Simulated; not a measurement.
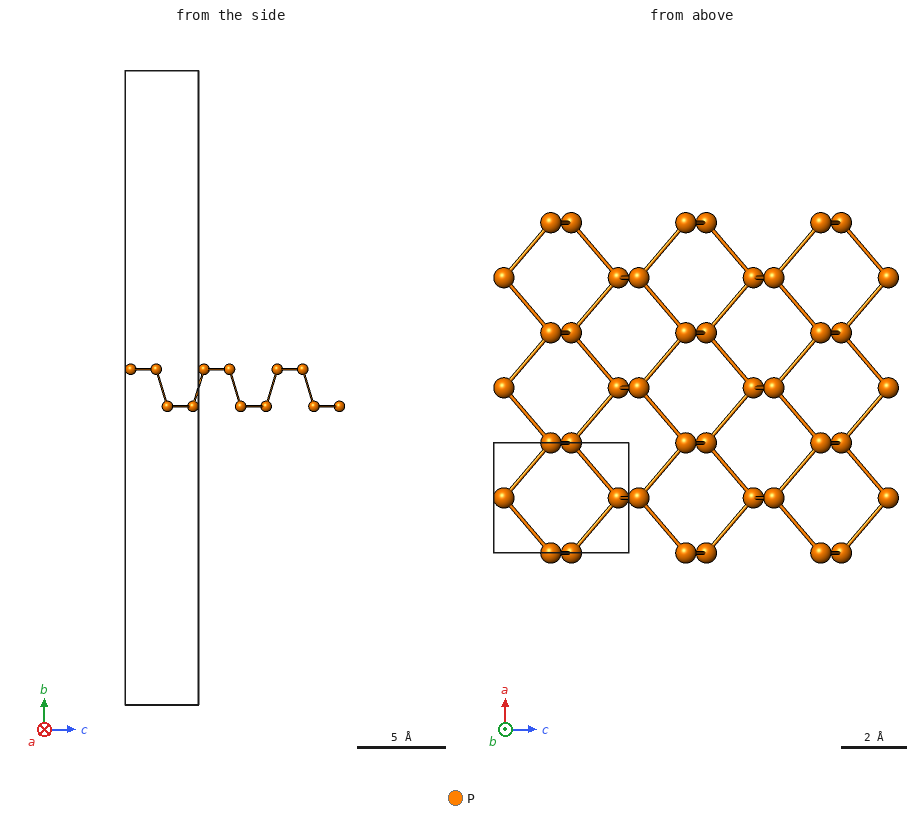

A ball-and-stick picture of a periodic sheet, seen from the side and from above. The surface normal points up in side views; the box is the simulation cell. 3×3 cells are drawn in the plane, with atoms at the edges repeated.

The cell holds 4 P.

Question: How thick is it?

Answer: About 2.1 Å from the lowest to the highest atom, with about 34 Å of vacuum to the next image.

Question: Give the sequence of planes from the top.

Answer: Two planes: P / P.

Question: Describe the coordination and connectivity.

Answer: P is surrounded by three P in a trigonal pyramidal arrangement at about 2.2 Å. The bonds build P layers parallel to the surface.

It goes back to a structure listed in the Materials Project. The cell was then strained or its atoms displaced on purpose. It went into a calculation with the program.

The run behind this (4 atoms in its input, 3 SCF iterations) took 23 s (wall time) on one thread of Arm Neoverse V2, with a peak memory of 0.56 GiB. The host was shared, so the time is rough. The program was a development build.
